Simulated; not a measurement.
# Counting the atoms in a cell of Pt

Pt in the cubic space group Fm3̄m; a = 3.940 Å. The picture shows the structure after relaxing cell and atoms with r²SCAN.

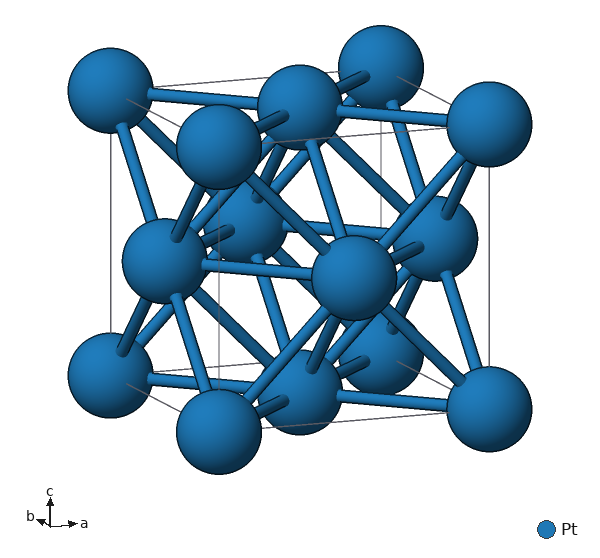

The picture shows more atoms than one cell owns: a corner is shared by eight cells, an edge by four and a face by two. That gives:

| element | place | drawn | share of each | atoms |
| --- | --- | --- | --- | --- |
| Pt | at a corner | 8 | 1/8 | 1 |
| Pt | on a face | 6 | 1/2 | 3 |

So the cell holds 4 Pt.

Its volume is 61.16 Å³ and the atoms in it weigh 780.34 u, so the density is 780.34 × 1.6605 / 61.16 = 21.19 g/cm³.

Measured cost: 3.2 s on 8 threads of Intel Xeon Platinum 8581C at 2.30GHz (Emerald Rapids), shared host (cell relaxation, r2SCAN, Pt, 1 atom, k-mesh 17×17×17, cutoff 500 eV).
